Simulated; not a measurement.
# TiO₂: how the Seebeck coefficient falls with doping

TiO₂ in the cubic space group Fd3̄m; a = 8.327 Å. The bands were computed in Quantum ESPRESSO with PBEsol on 10 × 10 × 10 k-points. Transport follows from them with one relaxation time τ for all states and with bands that stay as they are when carriers are added.

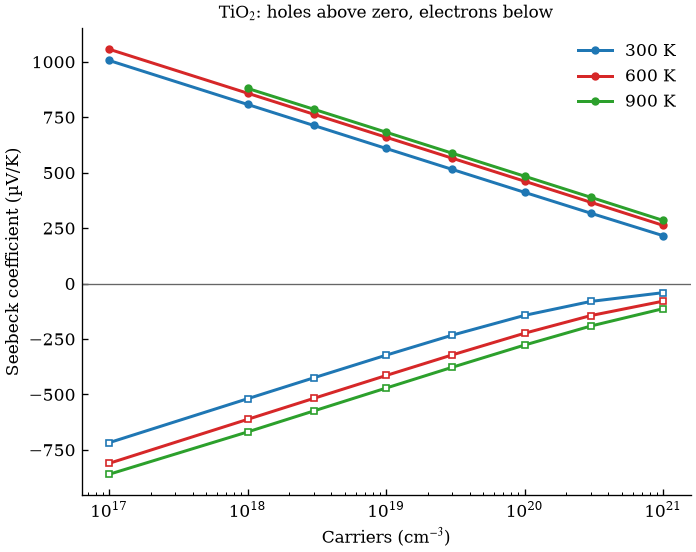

At 300 K and 10²⁰ carriers per cm³, S is 411 µV/K for holes and −143 µV/K for electrons. The larger value goes with the band edge that holds more states: the density-of-states masses at 300 K are 16 m_e for holes and 1.2 m_e for electrons, all valleys counted. Between 10¹⁸ and 10¹⁹ cm⁻³ |S| of electrons falls by 196 µV/K, close to (k_B/e) ln 10 = 198 µV/K, the step per tenfold doping when carriers are few enough for Boltzmann statistics. From 10²⁰ to 10²¹ cm⁻³ |S| of electrons falls by only 102 µV/K; at the heavier doping the Fermi level lies 0.26 eV inside the band. Heating from 300 to 900 K raises |S| at every doping shown. Hot, lightly doped points are missing where electrons and holes conduct together: their S depends on the gap, and PBEsol tends to make it too small. TiO₂ normally takes another structure (P4₂/mnm).

Measured cost of this study's runs, whether or not they are used above (Quantum ESPRESSO's pw.x, PBEsol, TiO2, 12 atoms, cutoff 45 Ry), all on 4 MPI ranks of Arm Neoverse V1, shared host:

| run | k-mesh | dense mesh | runs | wall time |
| --- | --- | --- | --- | --- |
| SCF | 4×4×4 | – | 1 | 31 s |
| cell relaxation | 6×6×6 | – | 1 | 7.6 min |
| SCF | 6×6×6 | – | 1 | 73 s |
| states at fixed density | 10×10×10 | 10×10×10 | 1 | 59 s |
| bands at fixed density | – | – | 4 | 26 s to 2.3 min each |

Each time is that of one step. Some steps read the files of earlier runs, which need not all be listed here.

[This study's Quantum ESPRESSO runs used version 7.5.]
